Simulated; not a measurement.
**B₂H (quartet): PBE, r2SCAN, PBE0, B3LYP, wB97M-V, B2PLYP over vertical spin and charge gaps, cc-pVDZ**

How well do these functionals follow the top wave-function level for B₂H (quartet) over vertical spin and charge gaps?

Program: an electronic-structure code, Gaussian basis. Level of theory: cc-pVDZ, all electrons in the functionals, frozen cores in the correlation of double hybrids and RPA. These are calculated values, not measurements.

To be run: PBE, r2SCAN, PBE0, B3LYP, wB97M-V, B2PLYP, at charge 0, quartet; charge 0, doublet; charge 0, sextet; charge 1, triplet; charge 1, quintet.

10 further runs of the same task are left out: 4 for a known fault of the program, 1 that didn't finish, 5 set aside as unsound or not needed.

## Step 1: What is computed

The geometry is a PBE0/def2-TZVP stationary point (not a proven minimum).

3 atoms, charge 0, spin multiplicity 4.

Atoms are counted from 1 here; the program's logs count them from 0.

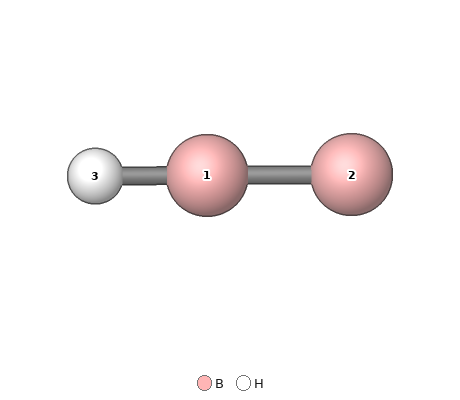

The structure; boron pink, hydrogen white; atoms are numbered from 1 in the order of the file.

No dispersion term is added; wB97M-V holds VV10 nonlocal correlation. B3LYP takes the VWN-RPA correlation.

The geometry shown and the zero of energy belong to the point charge 0, quartet. The yardstick, FCI, and other wave-function levels (R restricted, U unrestricted, valence and pair active spaces) come from earlier runs.

## Step 2: PBE, charge 0, quartet

in.yaml

```yaml
crystal:
  periodic: [false, false, false]
  atoms:
    - {symbol: B, position_ang: [0.000000, 0.000000, 0.114060]}
    - {symbol: B, position_ang: [0.000000, 0.000000, -1.406367]}
    - {symbol: H, position_ang: [0.000000, 0.000000, 1.292307]}
basis:
  gaussian: {orbitals: cc-pVDZ}
magnetization: {spin_polarized: true, initial_magnetization: 3}
hamiltonian: {xc: {name: PBE}}
output: {orbitals: {seedname: orbitals}}
```

On the command line:

```console
$ dft run in.yaml --threads 1 --pin off --events-out ev --progress --plain --max-ram 4096MiB --backend cpu
```

Standard output:

```text
Functional definition: PBE
  name "PBE"
  cite "Perdew, Burke & Ernzerhof, Phys. Rev. Lett. 77, 3865 (1996) doi:10.1103/PhysRevLett.77.3865"
  parent pbe
  parameter kappa = 0.804
  parameter beta = 0.06672455060314922
  exchange = pbe_x(kappa = kappa, mu = beta*pi^2/3)
  correlation = pbe_c(beta = beta)
366 factors; their error is unknown
mean field evaluation 1: about -1359.3154 eV, gradient 1.3e1 eV
mean field evaluation 2: about -1358.0404 eV, gradient 1.7e1 eV
mean field evaluation 4: about -1360.7838 eV, gradient 6.6e-1 eV
mean field evaluation 8: about -1360.7643 eV, gradient 4.4e-2 eV
mean field -1360.76430866 eV, -50.0071659841 hartree, gradient 2.1e-5 eV, S^2 3.752536; 0 other end points of the search recorded, 0 dependent functions left out
reference -1360.76433677 eV, -50.0071670169 hartree; 7, 4 occupied and 26, 29 virtual orbitals, 366 factors
Total energy: -1360.76433677 eV, -50.0071670169 hartree
```

Run time: 0.33 s. Hardware: 1 thread of AMD EPYC 7R13, shared host.

From the report: ⟨S²⟩ of the determinant 3.753 (pure quartet: 3.75).

## Step 3: PBE, charge 0, doublet

Changes to in.yaml since step 2:

```diff
@@ -8,3 +8,3 @@
   gaussian: {orbitals: cc-pVDZ}
-magnetization: {spin_polarized: true, initial_magnetization: 3}
+magnetization: {spin_polarized: true, initial_magnetization: 1}
 hamiltonian: {xc: {name: PBE}}
```

Same command.

Standard output (excerpt; [...] marks lines left out):

```text
Functional definition: PBE
  name "PBE"
  cite "Perdew, Burke & Ernzerhof, Phys. Rev. Lett. 77, 3865 (1996) doi:10.1103/PhysRevLett.77.3865"
  parent pbe
[...]
366 factors; their error is unknown
[...]
mean field -1360.17532906 eV, -49.9855213830 hartree, gradient 1.6e-5 eV, S^2 1.754318; 12 other end points of the search recorded, 0 dependent functions left out
reference -1360.17535451 eV, -49.9855223183 hartree; 6, 5 occupied and 27, 28 virtual orbitals, 366 factors
Total energy: -1360.17535451 eV, -49.9855223183 hartree
```

It took 2.7 s on 1 thread of AMD EPYC 7R13, shared host.

From the report: ⟨S²⟩ of the determinant 1.754 (pure doublet: 0.75). The determinant is far from a pure spin state, so its energy mixes those of several spin states (harmless only where they are near-degenerate, as at dissociation).

From charge 0, quartet: +13.6 kcal/mol.

## Step 4: PBE, charge 0, sextet

Changes to in.yaml since step 3:

```diff
@@ -8,3 +8,3 @@
   gaussian: {orbitals: cc-pVDZ}
-magnetization: {spin_polarized: true, initial_magnetization: 1}
+magnetization: {spin_polarized: true, initial_magnetization: 5}
 hamiltonian: {xc: {name: PBE}}
```

Launched as before.

Standard output (excerpt; [...] marks lines left out):

```text
Functional definition: PBE
  name "PBE"
  cite "Perdew, Burke & Ernzerhof, Phys. Rev. Lett. 77, 3865 (1996) doi:10.1103/PhysRevLett.77.3865"
  parent pbe
[...]
366 factors; their error is unknown
[...]
mean field -1352.29862851 eV, -49.6960579767 hartree, gradient 2.2e-5 eV, S^2 8.750812; 1 other end points of the search recorded, 0 dependent functions left out
reference -1352.29866012 eV, -49.6960591386 hartree; 8, 3 occupied and 25, 30 virtual orbitals, 366 factors
Total energy: -1352.29866012 eV, -49.6960591386 hartree
```

Run time: 0.45 s. Hardware: 1 thread of AMD EPYC 7R13, shared host.

From the report: ⟨S²⟩ of the determinant 8.751 (pure sextet: 8.75).

From charge 0, quartet: +195.2 kcal/mol.

## Step 5: PBE, charge 1, triplet

Changes to in.yaml since step 4:

```diff
@@ -8,3 +8,4 @@
   gaussian: {orbitals: cc-pVDZ}
-magnetization: {spin_polarized: true, initial_magnetization: 5}
+total_charge: 1
+magnetization: {spin_polarized: true, initial_magnetization: 2}
 hamiltonian: {xc: {name: PBE}}
```

Launched as before.

Standard output (excerpt; [...] marks lines left out):

```text
Functional definition: PBE
  name "PBE"
  cite "Perdew, Burke & Ernzerhof, Phys. Rev. Lett. 77, 3865 (1996) doi:10.1103/PhysRevLett.77.3865"
  parent pbe
[...]
366 factors; their error is unknown
[...]
mean field -1350.97856351 eV, -49.6475464829 hartree, gradient 7.2e-6 eV, S^2 2.001581; 6 other end points of the search recorded, 0 dependent functions left out
reference -1350.97859502 eV, -49.6475476408 hartree; 6, 4 occupied and 27, 29 virtual orbitals, 366 factors
Total energy: -1350.97859502 eV, -49.6475476408 hartree
```

Wall time 1.2 s (1 thread of AMD EPYC 7R13, shared host).

From the report: ⟨S²⟩ of the determinant 2.002 (pure triplet: 2.00).

From charge 0, quartet: +225.7 kcal/mol.

## Step 6: PBE, charge 1, quintet

Changes to in.yaml since step 5:

```diff
@@ -9,3 +9,3 @@
 total_charge: 1
-magnetization: {spin_polarized: true, initial_magnetization: 2}
+magnetization: {spin_polarized: true, initial_magnetization: 4}
 hamiltonian: {xc: {name: PBE}}
```

Same command.

Standard output (excerpt; [...] marks lines left out):

```text
Functional definition: PBE
  name "PBE"
  cite "Perdew, Burke & Ernzerhof, Phys. Rev. Lett. 77, 3865 (1996) doi:10.1103/PhysRevLett.77.3865"
  parent pbe
[...]
366 factors; their error is unknown
[...]
mean field -1346.80028000 eV, -49.4939973958 hartree, gradient 3.1e-5 eV, S^2 6.000585; 0 other end points of the search recorded, 0 dependent functions left out
reference -1346.80031281 eV, -49.4939986016 hartree; 7, 3 occupied and 26, 30 virtual orbitals, 366 factors
Total energy: -1346.80031281 eV, -49.4939986016 hartree
```

Wall time 0.42 s (1 thread of AMD EPYC 7R13, shared host).

From the report: ⟨S²⟩ of the determinant 6.001 (pure quintet: 6.00).

From charge 0, quartet: +322.0 kcal/mol.

## Step 7: r2SCAN, charge 0, quartet

in.yaml

```yaml
crystal:
  periodic: [false, false, false]
  atoms:
    - {symbol: B, position_ang: [0.000000, 0.000000, 0.114060]}
    - {symbol: B, position_ang: [0.000000, 0.000000, -1.406367]}
    - {symbol: H, position_ang: [0.000000, 0.000000, 1.292307]}
basis:
  gaussian: {orbitals: cc-pVDZ}
magnetization: {spin_polarized: true, initial_magnetization: 3}
hamiltonian: {xc: {name: r2SCAN}}
output: {forces: true}
```

The command is unchanged.

Standard output:

```text
Functional definition: r2SCAN
  name "r2SCAN"
  cite "Furness, Kaplan, Ning, Perdew & Sun, J. Phys. Chem. Lett. 11, 8208 (2020) doi:10.1021/acs.jpclett.0c02405"
  cite "Furness, Kaplan, Ning, Perdew & Sun, J. Phys. Chem. Lett. 11, 9248 (2020) doi:10.1021/acs.jpclett.0c03077"
  parent r2scan
  parameter k0 = 0.174
  parameter k1 = 0.065
  parameter a1 = 4.9479
  exchange = r2scan_x(k0 = k0, k1 = k1, a1 = a1)
  correlation = r2scan_c
366 factors; their error is unknown
mean field evaluation 1: about -1361.3056 eV, gradient 1.1e1 eV
mean field evaluation 2: about -1360.8186 eV, gradient 1.3e1 eV
mean field evaluation 4: about -1362.4103 eV, gradient 5.6e-1 eV
mean field evaluation 8: about -1362.3904 eV, gradient 4.3e-2 eV
mean field -1362.39040350 eV, -50.0669238674 hartree, gradient 1.9e-5 eV, S^2 3.755208; 0 other end points of the search recorded, 0 dependent functions left out
the calculation of the forces begins
reference -1362.39041293 eV, -50.0669242138 hartree; 7, 4 occupied and 26, 29 virtual orbitals, 366 factors
Total energy: -1362.39041293 eV, -50.0669242138 hartree
Atom 0 at     0.000000     0.000000     0.114060 Å, force     0.000000    -0.000000     0.355906 eV/Å
Atom 1 at     0.000000     0.000000    -1.406367 Å, force     0.000000    -0.000000    -0.672215 eV/Å
Atom 2 at     0.000000     0.000000     1.292307 Å, force    -0.000000     0.000000     0.316309 eV/Å
Dipole moment:     0.000000    -0.000000     0.094287 e Å
```

Wall time 0.81 s (1 thread of AMD EPYC 7R13, shared host).

From the report: ⟨S²⟩ of the determinant 3.755 (pure quartet: 3.75).

## Step 8: r2SCAN, charge 0, doublet

Changes to in.yaml since step 7:

```diff
@@ -8,3 +8,3 @@
   gaussian: {orbitals: cc-pVDZ}
-magnetization: {spin_polarized: true, initial_magnetization: 3}
+magnetization: {spin_polarized: true, initial_magnetization: 1}
 hamiltonian: {xc: {name: r2SCAN}}
```

The command is unchanged.

Standard output:

```text
Functional definition: r2SCAN
  name "r2SCAN"
  cite "Furness, Kaplan, Ning, Perdew & Sun, J. Phys. Chem. Lett. 11, 8208 (2020) doi:10.1021/acs.jpclett.0c02405"
  cite "Furness, Kaplan, Ning, Perdew & Sun, J. Phys. Chem. Lett. 11, 9248 (2020) doi:10.1021/acs.jpclett.0c03077"
  parent r2scan
  parameter k0 = 0.174
  parameter k1 = 0.065
  parameter a1 = 4.9479
  exchange = r2scan_x(k0 = k0, k1 = k1, a1 = a1)
  correlation = r2scan_c
366 factors; their error is unknown
mean field evaluation 1: about -1355.4206 eV, gradient 2.2e1 eV
mean field evaluation 2: about -1351.1574 eV, gradient 3.1e1 eV
mean field evaluation 4: about -1361.8561 eV, gradient 1.6e0 eV
mean field evaluation 8: about -1361.8701 eV, gradient 9.5e-2 eV
mean field evaluation 16: about -1361.8702 eV, gradient 2.0e-5 eV
mean field evaluation 32: about -1361.6609 eV, gradient 1.7e-4 eV
mean field evaluation 64: about -1361.3241 eV, gradient 5.4e0 eV
mean field -1361.87018228 eV, -50.0478060901 hartree, gradient 2.0e-5 eV, S^2 1.758783; 8 other end points of the search recorded, 0 dependent functions left out
the calculation of the forces begins
reference -1361.87019126 eV, -50.0478064202 hartree; 6, 5 occupied and 27, 28 virtual orbitals, 366 factors
Total energy: -1361.87019126 eV, -50.0478064202 hartree
Atom 0 at     0.000000     0.000000     0.114060 Å, force    -0.000000    -0.000000     0.486293 eV/Å
Atom 1 at     0.000000     0.000000    -1.406367 Å, force    -0.000000     0.000000    -0.770484 eV/Å
Atom 2 at     0.000000     0.000000     1.292307 Å, force     0.000000     0.000000     0.284191 eV/Å
Dipole moment:     0.000000    -0.000000     0.078710 e Å
```

Run time: 3 s. Hardware: 1 thread of AMD EPYC 7R13, shared host.

From the report: ⟨S²⟩ of the determinant 1.759 (pure doublet: 0.75). The determinant is far from a pure spin state, so its energy mixes those of several spin states (harmless only where they are near-degenerate, as at dissociation).

From charge 0, quartet: +12.0 kcal/mol.

## Step 9: r2SCAN, charge 0, sextet

Changes to in.yaml since step 8:

```diff
@@ -8,4 +8,3 @@
   gaussian: {orbitals: cc-pVDZ}
-magnetization: {spin_polarized: true, initial_magnetization: 1}
+magnetization: {spin_polarized: true, initial_magnetization: 5}
 hamiltonian: {xc: {name: r2SCAN}}
-output: {forces: true}
```

Launched as before.

Standard output (excerpt; [...] marks lines left out):

```text
Functional definition: r2SCAN
  name "r2SCAN"
  cite "Furness, Kaplan, Ning, Perdew & Sun, J. Phys. Chem. Lett. 11, 8208 (2020) doi:10.1021/acs.jpclett.0c02405"
  cite "Furness, Kaplan, Ning, Perdew & Sun, J. Phys. Chem. Lett. 11, 9248 (2020) doi:10.1021/acs.jpclett.0c03077"
  parent r2scan
[...]
366 factors; their error is unknown
[...]
mean field -1354.02004048 eV, -49.7593186998 hartree, gradient 9.0e-5 eV, S^2 8.751870; 1 other end points of the search recorded, 0 dependent functions left out
reference -1354.02005026 eV, -49.7593190593 hartree; 8, 3 occupied and 25, 30 virtual orbitals, 366 factors
Total energy: -1354.02005026 eV, -49.7593190593 hartree
```

Wall time 1 s (1 thread of AMD EPYC 7R13, shared host).

From the report: ⟨S²⟩ of the determinant 8.752 (pure sextet: 8.75).

From charge 0, quartet: +193.0 kcal/mol.

## Step 10: r2SCAN, charge 1, triplet

Changes to in.yaml since step 9:

```diff
@@ -8,3 +8,5 @@
   gaussian: {orbitals: cc-pVDZ}
-magnetization: {spin_polarized: true, initial_magnetization: 5}
+total_charge: 1
+magnetization: {spin_polarized: true, initial_magnetization: 2}
 hamiltonian: {xc: {name: r2SCAN}}
+output: {forces: true}
```

The command is unchanged.

Standard output:

```text
Functional definition: r2SCAN
  name "r2SCAN"
  cite "Furness, Kaplan, Ning, Perdew & Sun, J. Phys. Chem. Lett. 11, 8208 (2020) doi:10.1021/acs.jpclett.0c02405"
  cite "Furness, Kaplan, Ning, Perdew & Sun, J. Phys. Chem. Lett. 11, 9248 (2020) doi:10.1021/acs.jpclett.0c03077"
  parent r2scan
  parameter k0 = 0.174
  parameter k1 = 0.065
  parameter a1 = 4.9479
  exchange = r2scan_x(k0 = k0, k1 = k1, a1 = a1)
  correlation = r2scan_c
366 factors; their error is unknown
mean field evaluation 1: about -1346.6458 eV, gradient 2.2e1 eV
mean field evaluation 2: about -1317.1047 eV, gradient 5.6e1 eV
mean field evaluation 4: about -1352.5453 eV, gradient 2.7e0 eV
mean field evaluation 8: about -1352.5975 eV, gradient 2.3e-2 eV
mean field evaluation 16: about -1346.6458 eV, gradient 2.2e1 eV
mean field evaluation 32: about -1352.6082 eV, gradient 8.0e-2 eV
mean field -1352.59746646 eV, -49.7070400688 hartree, gradient 3.2e-5 eV, S^2 2.003599; 6 other end points of the search recorded, 0 dependent functions left out
the calculation of the forces begins
reference -1352.59747638 eV, -49.7070404334 hartree; 6, 4 occupied and 27, 29 virtual orbitals, 366 factors
Total energy: -1352.59747638 eV, -49.7070404334 hartree
Atom 0 at     0.000000     0.000000     0.114060 Å, force    -0.000000    -0.000000     3.831001 eV/Å
Atom 1 at     0.000000     0.000000    -1.406367 Å, force     0.000000     0.000000    -4.000666 eV/Å
Atom 2 at     0.000000     0.000000     1.292307 Å, force     0.000000     0.000000     0.169665 eV/Å
Dipole moment:    -0.000000    -0.000000    -0.022754 e Å
```

Wall time 1.9 s (1 thread of AMD EPYC 7R13, shared host).

From the report: ⟨S²⟩ of the determinant 2.004 (pure triplet: 2.00).

From charge 0, quartet: +225.8 kcal/mol.

## Step 11: r2SCAN, charge 1, quintet

Changes to in.yaml since step 10:

```diff
@@ -9,4 +9,3 @@
 total_charge: 1
-magnetization: {spin_polarized: true, initial_magnetization: 2}
+magnetization: {spin_polarized: true, initial_magnetization: 4}
 hamiltonian: {xc: {name: r2SCAN}}
-output: {forces: true}
```

Launched as before.

Standard output (excerpt; [...] marks lines left out):

```text
Functional definition: r2SCAN
  name "r2SCAN"
  cite "Furness, Kaplan, Ning, Perdew & Sun, J. Phys. Chem. Lett. 11, 8208 (2020) doi:10.1021/acs.jpclett.0c02405"
  cite "Furness, Kaplan, Ning, Perdew & Sun, J. Phys. Chem. Lett. 11, 9248 (2020) doi:10.1021/acs.jpclett.0c03077"
  parent r2scan
[...]
366 factors; their error is unknown
[...]
mean field -1348.42102752 eV, -49.5535587687 hartree, gradient 1.7e-5 eV, S^2 6.001576; 0 other end points of the search recorded, 0 dependent functions left out
reference -1348.42103799 eV, -49.5535591537 hartree; 7, 3 occupied and 26, 30 virtual orbitals, 366 factors
Total energy: -1348.42103799 eV, -49.5535591537 hartree
```

Wall time 0.82 s (1 thread of AMD EPYC 7R13, shared host).

From the report: ⟨S²⟩ of the determinant 6.002 (pure quintet: 6.00).

From charge 0, quartet: +322.1 kcal/mol.

## Step 12: PBE0, charge 0, quartet

Changes to in.yaml since step 11:

```diff
@@ -8,4 +8,4 @@
   gaussian: {orbitals: cc-pVDZ}
-total_charge: 1
-magnetization: {spin_polarized: true, initial_magnetization: 4}
-hamiltonian: {xc: {name: r2SCAN}}
+magnetization: {spin_polarized: true, initial_magnetization: 3}
+hamiltonian: {xc: {name: PBE0}}
+output: {forces: true, orbitals: {seedname: orbitals}}
```

Same command.

Standard output:

```text
Functional definition: PBE0
  name "PBE0"
  cite "Adamo & Barone, J. Chem. Phys. 110, 6158 (1999) doi:10.1063/1.478522"
  cite "Perdew, Burke & Ernzerhof, Phys. Rev. Lett. 77, 3865 (1996) doi:10.1103/PhysRevLett.77.3865"
  parent pbe
  parameter a = 0.25
  parameter kappa = 0.804
  parameter beta = 0.06672455060314922
  exchange = (1 - a)*pbe_x(kappa = kappa, mu = beta*pi^2/3) + a*exact_x
  correlation = pbe_c(beta = beta)
308 factors; integrals over basis functions are off by at most 1.3e-3 eV
mean field evaluation 1: about -1360.3467 eV, gradient 9.6e0 eV
mean field evaluation 2: about -1360.5055 eV, gradient 9.0e0 eV
mean field evaluation 4: about -1361.1818 eV, gradient 4.1e-1 eV
mean field evaluation 8: about -1361.1826 eV, gradient 4.5e-3 eV
mean field -1361.18261791 eV, -50.0225385654 hartree, gradient 2.5e-5 eV, S^2 3.752629; 0 other end points of the search recorded, 0 dependent functions left out
the calculation of the forces begins
reference -1361.18263889 eV, -50.0225393366 hartree; 7, 4 occupied and 26, 29 virtual orbitals, 308 factors
Total energy: -1361.18263889 eV, -50.0225393366 hartree
Atom 0 at     0.000000     0.000000     0.114060 Å, force    -0.000000     0.000000     0.135018 eV/Å
Atom 1 at     0.000000     0.000000    -1.406367 Å, force    -0.000000    -0.000000    -0.449426 eV/Å
Atom 2 at     0.000000     0.000000     1.292307 Å, force     0.000000    -0.000000     0.314407 eV/Å
Dipole moment:     0.000000    -0.000000     0.108158 e Å
```

It took 0.45 s on 1 thread of AMD EPYC 7R13, shared host.

From the report: ⟨S²⟩ of the determinant 3.753 (pure quartet: 3.75).

The fields below are evaluated on a grid from the run's orbitals.

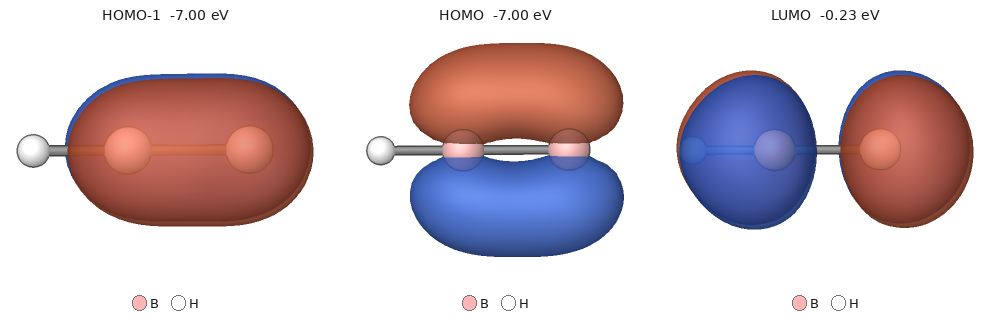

Frontier orbitals at PBE0/cc-pVDZ (alpha spin); each surface holds 70 % of the orbital's density, blue and red mark the sign.

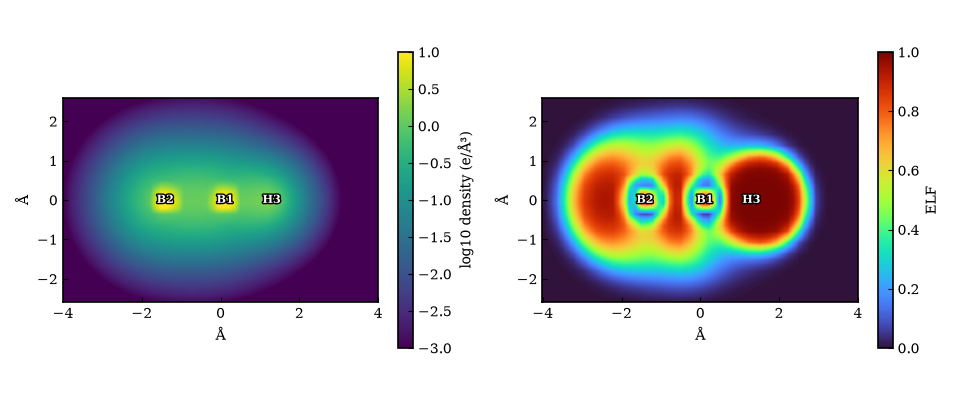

Density (left) and ELF (right) in a plane through or near 3 of the atoms.

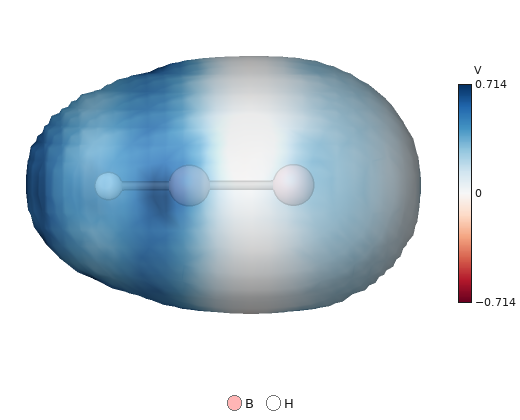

Electrostatic potential on the surface of density 0.002 e/bohr³; red is low, blue high. It runs from 0.00 V near B2 to 0.71 V near H3.

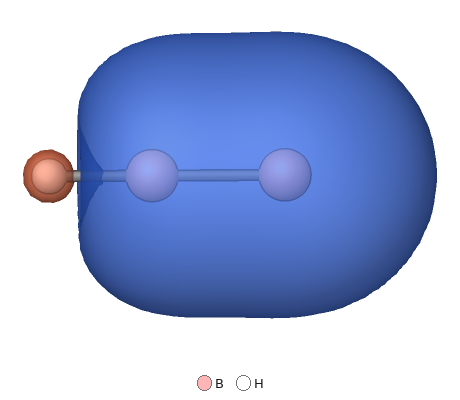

Spin density at ±0.02 e/Å³ (alpha excess blue, beta excess red).

## Step 13: PBE0, charge 0, doublet

Changes to in.yaml since step 12:

```diff
@@ -8,3 +8,3 @@
   gaussian: {orbitals: cc-pVDZ}
-magnetization: {spin_polarized: true, initial_magnetization: 3}
+magnetization: {spin_polarized: true, initial_magnetization: 1}
 hamiltonian: {xc: {name: PBE0}}
```

The command is unchanged.

Standard output:

```text
Functional definition: PBE0
  name "PBE0"
  cite "Adamo & Barone, J. Chem. Phys. 110, 6158 (1999) doi:10.1063/1.478522"
  cite "Perdew, Burke & Ernzerhof, Phys. Rev. Lett. 77, 3865 (1996) doi:10.1103/PhysRevLett.77.3865"
  parent pbe
  parameter a = 0.25
  parameter kappa = 0.804
  parameter beta = 0.06672455060314922
  exchange = (1 - a)*pbe_x(kappa = kappa, mu = beta*pi^2/3) + a*exact_x
  correlation = pbe_c(beta = beta)
308 factors; integrals over basis functions are off by at most 1.3e-3 eV
mean field evaluation 1: about -1358.9341 eV, gradient 9.3e0 eV
mean field evaluation 2: about -1359.1360 eV, gradient 8.4e0 eV
mean field evaluation 4: about -1359.7290 eV, gradient 4.6e-1 eV
mean field evaluation 8: about -1359.7341 eV, gradient 2.3e-2 eV
mean field evaluation 16: about -1359.7341 eV, gradient 9.7e-6 eV
mean field evaluation 32: about -1360.5068 eV, gradient 3.9e-1 eV
mean field evaluation 64: about -1360.5828 eV, gradient 1.1e-1 eV
mean field evaluation 96: about -1360.2004 eV, gradient 3.7e0 eV
mean field -1360.58309873 eV, -50.0005066422 hartree, gradient 3.7e-6 eV, S^2 1.755354; 9 other end points of the search recorded, 0 dependent functions left out
the calculation of the forces begins
reference -1360.58311775 eV, -50.0005073410 hartree; 6, 5 occupied and 27, 28 virtual orbitals, 308 factors
Total energy: -1360.58311775 eV, -50.0005073410 hartree
Atom 0 at     0.000000     0.000000     0.114060 Å, force     0.000000     0.000000     0.267450 eV/Å
Atom 1 at     0.000000     0.000000    -1.406367 Å, force    -0.000000    -0.000000    -0.561078 eV/Å
Atom 2 at     0.000000     0.000000     1.292307 Å, force    -0.000000    -0.000000     0.293628 eV/Å
Dipole moment:     0.000000    -0.000000     0.088335 e Å
```

Wall time 1.9 s (1 thread of AMD EPYC 7R13, shared host).

From the report: ⟨S²⟩ of the determinant 1.755 (pure doublet: 0.75). The determinant is far from a pure spin state, so its energy mixes those of several spin states (harmless only where they are near-degenerate, as at dissociation).

From charge 0, quartet: +13.8 kcal/mol.

## Step 14: PBE0, charge 0, sextet

Changes to in.yaml since step 13:

```diff
@@ -8,4 +8,4 @@
   gaussian: {orbitals: cc-pVDZ}
-magnetization: {spin_polarized: true, initial_magnetization: 1}
+magnetization: {spin_polarized: true, initial_magnetization: 5}
 hamiltonian: {xc: {name: PBE0}}
-output: {forces: true, orbitals: {seedname: orbitals}}
+output: {orbitals: {seedname: orbitals}}
```

Launched as before.

Standard output (excerpt; [...] marks lines left out):

```text
Functional definition: PBE0
  name "PBE0"
  cite "Adamo & Barone, J. Chem. Phys. 110, 6158 (1999) doi:10.1063/1.478522"
  cite "Perdew, Burke & Ernzerhof, Phys. Rev. Lett. 77, 3865 (1996) doi:10.1103/PhysRevLett.77.3865"
  parent pbe
[...]
308 factors; integrals over basis functions are off by at most 1.3e-3 eV
[...]
mean field -1352.62679617 eV, -49.7081179159 hartree, gradient 5.0e-6 eV, S^2 8.750922; 0 other end points of the search recorded, 0 dependent functions left out
reference -1352.62681987 eV, -49.7081187869 hartree; 8, 3 occupied and 25, 30 virtual orbitals, 308 factors
Total energy: -1352.62681987 eV, -49.7081187869 hartree
```

It took 0.36 s on 1 thread of AMD EPYC 7R13, shared host.

From the report: ⟨S²⟩ of the determinant 8.751 (pure sextet: 8.75).

From charge 0, quartet: +197.3 kcal/mol.

[end of part 1 of 3]
